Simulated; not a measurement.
# MgH (doublet): correlated methods under varied settings at distance Mg1–H2 = 1.947 Å

What do other methods and options give for MgH (doublet) at this geometry, and how long do they take?

The runs use an electronic-structure code, Gaussian basis; the settings change from run to run.

24 further runs of the same task are left out: 8 for a known fault of the program, 15 that didn't finish, 1 set aside as unsound or not needed. Runs told in other sessions of the task aren't counted.

## (1) The system

The geometry derives from a PBE0/def2-TZVP stationary point (not a proven minimum). One bond is set to the value named and the two fragments are kept rigid.

2 atoms, charge 0, spin multiplicity 2.

Atoms are counted from 1 here; the program's logs count them from 0.

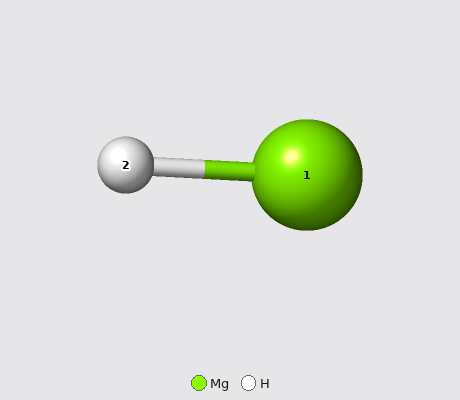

The structure; magnesium green, hydrogen white; atoms are numbered from 1 in the order of the file.

Geometry (Å):

```
Mg    0.00000    0.00000    0.00000
H     0.00000    0.00000    1.94700
```

## (2) HF (UHF)/aug-cc-pVDZ

The input, in.yaml:

```yaml
crystal:
  periodic: [false, false, false]
  atoms:
    - {symbol: Mg, position_ang: [0.000000, 0.000000, 0.000000]}
    - {symbol: H, position_ang: [0.000000, 0.000000, 1.947000]}
basis:
  gaussian: {orbitals: aug-cc-pVDZ}
magnetization: {spin_polarized: true, initial_magnetization: 1}
hamiltonian: {xc: hf}
output: {orbitals: {seedname: orbitals}}
```

The run is started by

```sh
$ dft run in.yaml --threads 1 --pin off --events-out ev --progress --plain --max-ram 2393MiB
```

What it wrote:

```text
Functional definition: HF
  name "HF"
  cite "Fock, Z. Phys. 61, 126 (1930) doi:10.1007/BF01340294"
  parent pbe
  exchange = exact_x
  correlation = 0
346 factors; integrals over basis functions are off by at most 5.7e-4 eV
mean field evaluation 1: about -5445.6589 eV, gradient 4.2e0 eV
mean field evaluation 2: about -5445.6598 eV, gradient 4.2e0 eV
mean field evaluation 4: about -5446.1709 eV, gradient 7.7e-1 eV
mean field evaluation 8: about -5446.2081 eV, gradient 1.2e-2 eV
mean field evaluation 16: about -5445.2291 eV, gradient 3.4e0 eV
mean field -5446.20805890 eV, -200.1444545923 hartree, gradient 2.7e-5 eV, S^2 0.774128; 1 other end points of the search recorded, 0 dependent functions left out
reference -5446.20805890 eV, -200.1444545923 hartree; 7, 6 occupied and 29, 30 virtual orbitals, 346 factors
Total energy: -5446.20805890 eV, -200.1444545923 hartree
```

Wall time 0.21 s (1 thread of AMD EPYC 7B13, shared host).

From the report: ⟨S²⟩ of the determinant 0.774 (pure doublet: 0.75).

## (3) MRCISD+Q(relaxed)(3,3)/6-31G*

The input, in.yaml:

```yaml
crystal:
  periodic: [false, false, false]
  atoms:
    - {symbol: Mg, position_ang: [0.000000, 0.000000, 0.000000]}
    - {symbol: H, position_ang: [0.000000, 0.000000, 1.947000]}
basis:
  gaussian: {orbitals: "6-31G*"}
magnetization: {spin_polarized: false, initial_magnetization: 1}
correlation: {method: fic_mrcisd_q_relaxed, electrons: valence, active_space: {window: {electrons: 3, orbitals: 3}, states: [{multiplicity: 2, weights: [1, 0.5]}]}}
```

Launched as before.

What it wrote (excerpt; [...] marks lines left out):

```text
Functional definition: HF
  name "HF"
  cite "Fock, Z. Phys. 61, 126 (1930) doi:10.1007/BF01340294"
  parent pbe
[...]
303 factors; integrals over basis functions are off by at most 6.1e-8 eV
[...]
mean field -5445.79557911 eV, -200.1292962393 hartree, gradient 3.9e-6 eV, S^2 0.750000; 0 other end points of the search recorded, 0 dependent functions left out
reference -5445.79557911 eV, -200.1292962393 hartree; 7, 6 occupied and 14, 15 virtual orbitals, 303 factors
state -5445.81869433 eV, -200.1301457080 hartree
state -5443.26815556 eV, -200.0364151372 hartree
contracted CI cycle   1: correlation 0.00000000 eV, 0.0000000000 hartree, residual 7.01e0 eV
contracted CI cycle   2: correlation -0.85069138 eV, -0.0312623317 hartree, residual 2.39e0 eV
contracted CI cycle   3: correlation -0.95772657 eV, -0.0351958023 hartree, residual 8.36e-1 eV
[...]
contracted CI cycle   2: correlation -1.01809628 eV, -0.0374143482 hartree, residual 2.36e0 eV
contracted CI cycle   3: correlation -1.11886493 eV, -0.0411175278 hartree, residual 6.88e-1 eV
contracted CI cycle   4: correlation -1.12983438 eV, -0.0415206476 hartree, residual 2.65e-1 eV
contracted CI cycle   5: correlation -1.13179286 eV, -0.0415926205 hartree, residual 1.06e-1 eV
contracted CI cycle   6: correlation -1.13205208 eV, -0.0416021468 hartree, residual 3.01e-2 eV
contracted CI cycle   7: correlation -1.13207518 eV, -0.0416029954 hartree, residual 1.03e-2 eV
contracted CI cycle   8: correlation -1.13207879 eV, -0.0416031282 hartree, residual 4.51e-3 eV
contracted CI cycle   9: correlation -1.13207927 eV, -0.0416031456 hartree, residual 1.73e-3 eV
contracted CI cycle  10: correlation -1.13207931 eV, -0.0416031474 hartree, residual 5.20e-4 eV
state -5443.26815556 eV, -200.0364151372 hartree; corrected -5444.46331004 eV, -200.0803362542 hartree
Total energy: -5446.05150512 eV, -200.1387013470 hartree
```

It took 0.57 s on 1 thread of AMD EPYC 7B13, shared host.

From the report: 4 determinants; active occupations (of the averaged states) 1.97, 0.69, 0.34.

## (4) NEVPT2(3,3)/def2-TZVP

The input, in.yaml:

```yaml
crystal:
  periodic: [false, false, false]
  atoms:
    - {symbol: Mg, position_ang: [0.000000, 0.000000, 0.000000]}
    - {symbol: H, position_ang: [0.000000, 0.000000, 1.947000]}
basis:
  gaussian: {orbitals: def2-TZVP}
magnetization: {spin_polarized: false, initial_magnetization: 1}
correlation: {method: sc_nevpt2, electrons: outside_noble_gas, active_space: {window: {electrons: 3, orbitals: 3}, states: [{multiplicity: 2, weights: [0.5, 1, 0.5]}]}}
accuracy: high
output: {forces: true}
```

The command is unchanged.

What it wrote (excerpt; [...] marks lines left out):

```text
Functional definition: HF
  name "HF"
  cite "Fock, Z. Phys. 61, 126 (1930) doi:10.1007/BF01340294"
  parent pbe
[...]
571 factors; integrals over basis functions are off by at most 3.5e-9 eV
[...]
mean field -5446.13528205 eV, -200.1417800924 hartree, gradient 1.0e-8 eV, S^2 0.750000; 0 other end points of the search recorded, 0 dependent functions left out
reference -5446.13528205 eV, -200.1417800924 hartree; 7, 6 occupied and 31, 32 virtual orbitals, 571 factors
state -5445.77484631 eV, -200.1285343232 hartree
state -5443.89211450 eV, -200.0593452053 hartree
state -5442.41404211 eV, -200.0050270470 hartree
state -5445.77484631 eV, -200.1285343232 hartree; corrected -5446.67899046 eV, -200.1617610078 hartree
state -5443.89211450 eV, -200.0593452053 hartree; corrected -5444.45897638 eV, -200.0801769951 hartree
state -5442.41404211 eV, -200.0050270470 hartree; corrected -5443.31668721 eV, -200.0381986425 hartree
[...]
Total energy: -5444.72840761 eV, -200.0900784101 hartree
Atom 0 at     0.000000     0.000000     0.000000 Å, force     0.000000     0.000000     0.346288 eV/Å
Atom 1 at     0.000000     0.000000     1.947000 Å, force    -0.000000    -0.000000    -0.346288 eV/Å
Dipole moment:    -0.000000     0.000000    -0.179416 e Å
```

Run time: 0.87 s. Hardware: 1 thread of AMD EPYC 7B13, shared host.

From the report: 4 determinants; active occupations (of the averaged states) 1.67, 0.79, 0.54.

## (5) CCSD(T) on ROHF/cc-pVTZ-DK

The input, in.yaml:

```yaml
crystal:
  periodic: [false, false, false]
  atoms:
    - {symbol: Mg, position_ang: [0.000000, 0.000000, 0.000000]}
    - {symbol: H, position_ang: [0.000000, 0.000000, 1.947000]}
basis:
  gaussian: {orbitals: cc-pVTZ-DK}
magnetization: {spin_polarized: false, initial_magnetization: 1}
correlation: {method: ccsd_t, electrons: valence, diis_vectors: 2}
scf: {omitted_lower_state_checks: [cluster_reference]}
output: {forces: true}
```

The command is unchanged.

What it wrote (excerpt; [...] marks lines left out):

```text
Functional definition: HF
  name "HF"
  cite "Fock, Z. Phys. 61, 126 (1930) doi:10.1007/BF01340294"
  parent pbe
[...]
270 factors; integrals over basis functions are off by at most 5.9e-4 eV
[...]
mean field -5454.65540963 eV, -200.4548890058 hartree, gradient 2.9e-6 eV, S^2 0.750000; 0 other end points of the search recorded, 0 dependent functions left out
1 core orbitals not correlated: weight in the atoms' cores, before any rotation towards them, 1.000 or more for the frozen orbitals, at most 0.000 for the correlated occupied ones
reference -5454.65540963 eV, -200.4548890058 hartree; 6, 5 occupied and 41, 42 virtual orbitals, 270 factors
second order -1.32436698 eV of doubles, -0.01278068 eV of singles
cycle   1  -1.51955744 eV  change   -1.8e-1 eV  update   4.9e-2
[...]
cycle  15  -1.66679587 eV  change   -2.6e-7 eV  update   9.2e-7
perturbative correction -0.03602529 eV, -0.0013239049 hartree
[...]
Total energy: -5456.35823079 eV, -200.5174665293 hartree
Relativity: scalar
Atom 0 at     0.000000     0.000000     0.000000 Å, force     0.000000    -0.000000     1.180211 eV/Å
Atom 1 at     0.000000     0.000000     1.947000 Å, force    -0.000000     0.000000    -1.180211 eV/Å
Dipole moment:     0.000000     0.000000    -0.369365 e Å
Checks for a lower state left out: cluster_reference
```

Wall time 3.4 s (1 thread of AMD EPYC 7B13, shared host).

From the report: correlation -1.7028 eV; T1 0.025; largest double amplitude 0.05.

## (6) BCCD(T) on UHF/cc-pVDZ

The input, in.yaml:

```yaml
crystal:
  periodic: [false, false, false]
  atoms:
    - {symbol: Mg, position_ang: [0.000000, 0.000000, 0.000000]}
    - {symbol: H, position_ang: [0.000000, 0.000000, 1.947000]}
basis:
  gaussian: {orbitals: cc-pVDZ}
magnetization: {spin_polarized: true, initial_magnetization: 1}
correlation: {method: bccd_t, electrons: valence, diis_vectors: 2}
accuracy: high
scf: {omitted_lower_state_checks: [cluster_reference]}
output: {forces: true}
```

Launched as before.

What it wrote (excerpt; [...] marks lines left out):

```text
Functional definition: HF
  name "HF"
  cite "Fock, Z. Phys. 61, 126 (1930) doi:10.1007/BF01340294"
  parent pbe
[...]
423 factors; integrals over basis functions are off by at most 2.9e-9 eV
[...]
mean field -5446.19667358 eV, -200.1440361892 hartree, gradient 2.4e-8 eV, S^2 0.774450; 0 other end points of the search recorded, 0 dependent functions left out
1 core orbitals not correlated: weight in the atoms' cores, before any rotation towards them, 1.000 or more for the frozen orbitals, at most 0.000 for the correlated occupied ones
reference -5446.19667358 eV, -200.1440361892 hartree; 6, 5 occupied and 16, 17 virtual orbitals, 423 factors
second order -0.76670706 eV of doubles, -0.00000000 eV of singles
cycle   1  -0.94726200 eV  change   -1.8e-1 eV  update   4.6e-2
[...]
cycle  29  -1.06666386 eV  change  -6.4e-10 eV  update  8.2e-10
perturbative correction -0.01676917 eV, -0.0006162558 hartree
[...]
Total energy: -5447.28010661 eV, -200.1838516189 hartree
Atom 0 at     0.000000     0.000000     0.000000 Å, force    -0.000000     0.000000     1.056845 eV/Å
Atom 1 at     0.000000     0.000000     1.947000 Å, force     0.000000    -0.000000    -1.056845 eV/Å
Dipole moment:     0.000000    -0.000000    -0.333088 e Å
Checks for a lower state left out: cluster_reference
```

It took 1.5 s on 1 thread of AMD EPYC 7B13, shared host.

From the report: ⟨S²⟩ of the determinant 0.774 (pure doublet: 0.75); correlation -1.0834 eV; largest double amplitude 0.06.

## (7) CISD/def2-TZVP

The input, in.yaml:

```yaml
crystal:
  periodic: [false, false, false]
  atoms:
    - {symbol: Mg, position_ang: [0.000000, 0.000000, 0.000000]}
    - {symbol: H, position_ang: [0.000000, 0.000000, 1.947000]}
basis:
  gaussian: {orbitals: def2-TZVP}
magnetization: {spin_polarized: false, initial_magnetization: 1}
correlation: {active_space: {ras: {orbitals: [1, 1, 31], electrons: 3, max_holes: 2, max_particles: 2}, fixed_orbitals: true}}
```

Same command.

What it wrote:

```text
Functional definition: HF
  name "HF"
  cite "Fock, Z. Phys. 61, 126 (1930) doi:10.1007/BF01340294"
  parent pbe
  exchange = exact_x
  correlation = 0
330 factors; integrals over basis functions are off by at most 1.6e-3 eV
mean field evaluation 1: about -5445.6745 eV, gradient 4.1e0 eV
mean field evaluation 2: about -5445.6756 eV, gradient 4.1e0 eV
mean field evaluation 4: about -5446.0491 eV, gradient 1.2e0 eV
mean field evaluation 8: about -5446.1353 eV, gradient 3.7e-5 eV
mean field -5446.13528086 eV, -200.1417800487 hartree, gradient 1.8e-6 eV, S^2 0.750000; 0 other end points of the search recorded, 0 dependent functions left out
reference -5446.13528086 eV, -200.1417800487 hartree; 7, 6 occupied and 31, 32 virtual orbitals, 330 factors
state -5447.15707921 eV, -200.1793304454 hartree
Total energy: -5447.15707921 eV, -200.1793304454 hartree
```

Wall time 0.42 s (1 thread of AMD EPYC 7B13, shared host).

From the report: 950 determinants.

## (8) NEVPT2(5,4)/def2-SVP

The input, in.yaml:

```yaml
crystal:
  periodic: [false, false, false]
  atoms:
    - {symbol: Mg, position_ang: [0.000000, 0.000000, 0.000000]}
    - {symbol: H, position_ang: [0.000000, 0.000000, 1.947000]}
basis:
  gaussian: {orbitals: def2-SVP}
magnetization: {spin_polarized: false, initial_magnetization: 1}
correlation: {method: sc_nevpt2, electrons: valence, active_space: {window: {electrons: 5, orbitals: 4}, states: [{multiplicity: 2, weights: [1, 1]}], root: 0}}
accuracy: high
```

Launched as before.

What it wrote (excerpt; [...] marks lines left out):

```text
Functional definition: HF
  name "HF"
  cite "Fock, Z. Phys. 61, 126 (1930) doi:10.1007/BF01340294"
  parent pbe
[...]
366 factors; integrals over basis functions are off by at most 3.4e-9 eV
[...]
mean field -5444.17215114 eV, -200.0696363620 hartree, gradient 3.6e-8 eV, S^2 0.750000; 0 other end points of the search recorded, 0 dependent functions left out
reference -5444.17215114 eV, -200.0696363620 hartree; 7, 6 occupied and 16, 17 virtual orbitals, 366 factors
state -5444.14739317 eV, -200.0687265233 hartree
state -5441.72904408 eV, -199.9798538336 hartree
state -5444.14739317 eV, -200.0687265233 hartree; corrected -5444.91838953 eV, -200.0970601171 hartree
state -5441.72904408 eV, -199.9798538336 hartree; corrected -5442.53416574 eV, -200.0094415088 hartree
WARN: 1 active orbitals are nearly empty or full. The corrections depend on them more than the energy does, and are more stable in an active space without them
Total energy: -5444.91838953 eV, -200.0970601171 hartree
```

Wall time 0.36 s (1 thread of AMD EPYC 7B13, shared host).

From the report: 12 determinants; active occupations (of the averaged states) 2.00, 1.96, 0.54, 0.51. The report marks this result as in doubt.

## (9) NEVPT4(SD)(3,7)/pcseg-2

The input, in.yaml:

```yaml
crystal:
  periodic: [false, false, false]
  atoms:
    - {symbol: Mg, position_ang: [0.000000, 0.000000, 0.000000]}
    - {symbol: H, position_ang: [0.000000, 0.000000, 1.947000]}
basis:
  gaussian: {orbitals: pcseg-2}
magnetization: {spin_polarized: false, initial_magnetization: 1}
hamiltonian: {pseudopotentials: {relativity: scalar}}
correlation: {method: fic_nevpt4_sd, electrons: outside_noble_gas, active_space: {window: {electrons: 3, orbitals: 7}, states: [{multiplicity: 2, weights: [1, 1, 1, 1]}, {multiplicity: 4, weights: [1]}], root: 1}}
```

Same command.

What it wrote (excerpt; [...] marks lines left out):

```text
Functional definition: HF
  name "HF"
  cite "Fock, Z. Phys. 61, 126 (1930) doi:10.1007/BF01340294"
  parent pbe
[...]
415 factors; integrals over basis functions are off by at most 1.5e-7 eV
[...]
mean field -5453.80511959 eV, -200.4236414230 hartree, gradient 9.7e-7 eV, S^2 0.750000; 0 other end points of the search recorded, 0 dependent functions left out
reference -5453.80511959 eV, -200.4236414230 hartree; 7, 6 occupied and 26, 27 virtual orbitals, 415 factors
state -5454.58189153 eV, -200.4521872653 hartree
state -5452.03374937 eV, -200.3585447680 hartree
state -5452.03217484 eV, -200.3584869052 hartree
state -5451.48360951 eV, -200.3383275012 hartree
state -5454.58189153 eV, -200.4521872653 hartree; corrected -5454.90165313 eV, -200.4639382873 hartree
state -5452.03374937 eV, -200.3585447680 hartree; corrected -5452.30957929 eV, -200.3686813309 hartree
state -5452.03217484 eV, -200.3584869052 hartree; corrected -5452.30826574 eV, -200.3686330588 hartree
state -5451.48360951 eV, -200.3383275012 hartree; corrected -5451.69241490 eV, -200.3460009578 hartree
state -5450.37627768 eV, -200.2976338070 hartree
state -5450.37627768 eV, -200.2976338070 hartree; corrected -5450.50063648 eV, -200.3022039087 hartree
Total energy: -5452.30957929 eV, -200.3686813309 hartree
Relativity: scalar
```

Run time: 1.8 s. Hardware: 1 thread of AMD EPYC 7B13, shared host.

From the report: 60 determinants; active occupations (of the averaged states) 1.54, 0.75, 0.42, 0.22, 0.06, 0.01, 0.00.

## (10) CISD/def2-mTZVP

The input, in.yaml:

```yaml
crystal:
  periodic: [false, false, false]
  atoms:
    - {symbol: Mg, position_ang: [0.000000, 0.000000, 0.000000]}
    - {symbol: H, position_ang: [0.000000, 0.000000, 1.947000]}
basis:
  gaussian: {orbitals: def2-mTZVP, point_charges: [{charge: 1.00, position_ang: [4.072, 0.278, -0.270]}]}
magnetization: {spin_polarized: false, initial_magnetization: 1}
correlation: {active_space: {ras: {orbitals: [1, 1, 10], electrons: 3, max_holes: 2, max_particles: 2}, fixed_orbitals: true}}
```

Launched as before.

What it wrote:

```text
Functional definition: HF
  name "HF"
  cite "Fock, Z. Phys. 61, 126 (1930) doi:10.1007/BF01340294"
  parent pbe
  exchange = exact_x
  correlation = 0
184 factors; integrals over basis functions are off by at most 2.4e-4 eV
mean field evaluation 1: about -5445.3809 eV, gradient 3.1e0 eV
mean field evaluation 2: about -5445.3835 eV, gradient 3.1e0 eV
mean field evaluation 4: about -5445.5693 eV, gradient 8.1e-1 eV
mean field evaluation 8: about -5445.6206 eV, gradient 1.0e-4 eV
mean field -5445.62058318 eV, -200.1228652576 hartree, gradient 7.9e-6 eV, S^2 0.750000; 0 other end points of the search recorded, 0 dependent functions left out
reference -5445.62058318 eV, -200.1228652576 hartree; 7, 6 occupied and 10, 11 virtual orbitals, 184 factors
state -5446.44542345 eV, -200.1531775784 hartree
Total energy: -5446.44542345 eV, -200.1531775784 hartree
```

Run time: 0.09 s. Hardware: 1 thread of AMD EPYC 7B13, shared host.

From the report: 342 determinants.

## (11) All runs side by side

 † marks a result that the program doubts.

| level | correlated | functions | energy (eV) | time |
| --- | --- | --- | --- | --- |
| HF (UHF)/aug-cc-pVDZ |  | 36 | -5446.2081 | 0.21 s |
| MRCISD+Q(relaxed)(3,3)/6-31G* (mean of several states) | valence | 21 | -5446.0515 | 0.57 s |
| NEVPT2(3,3)/def2-TZVP (mean of several states) | outside noble gas | 38 | -5444.7284 | 0.87 s |
| CCSD(T) on ROHF/cc-pVTZ-DK | valence | 48 | -5456.3582 | 3.4 s |
| BCCD(T) on UHF/cc-pVDZ | valence | 23 | -5447.2801 | 1.5 s |
| CISD/def2-TZVP | outside noble gas | 38 | -5447.1571 | 0.42 s |
| NEVPT2(5,4)/def2-SVP (lowest root of an average) † | valence | 23 | -5444.9184 | 0.36 s |
| NEVPT4(SD)(3,7)/pcseg-2 (excited root 1 of an average, relativity set) | outside noble gas | 33 | -5452.3096 | 1.8 s |
| CISD/def2-mTZVP (beside a point charge) | outside noble gas | 17 | -5446.4454 | 0.09 s |

## (12) Outcome

```
quantity                                            value
    runs                                                9
quickest  CISD/def2-mTZVP (beside a point charge), 0.09 s
 slowest                CCSD(T) on ROHF/cc-pVTZ-DK, 3.4 s
```

What this shows: Total energies in different bases, with other cores or another treatment of relativity can't be set against each other. CCSD(T) on ROHF/cc-pVTZ-DK took 38 times as long as CISD/def2-mTZVP (beside a point charge); the jobs differ in more than the method.
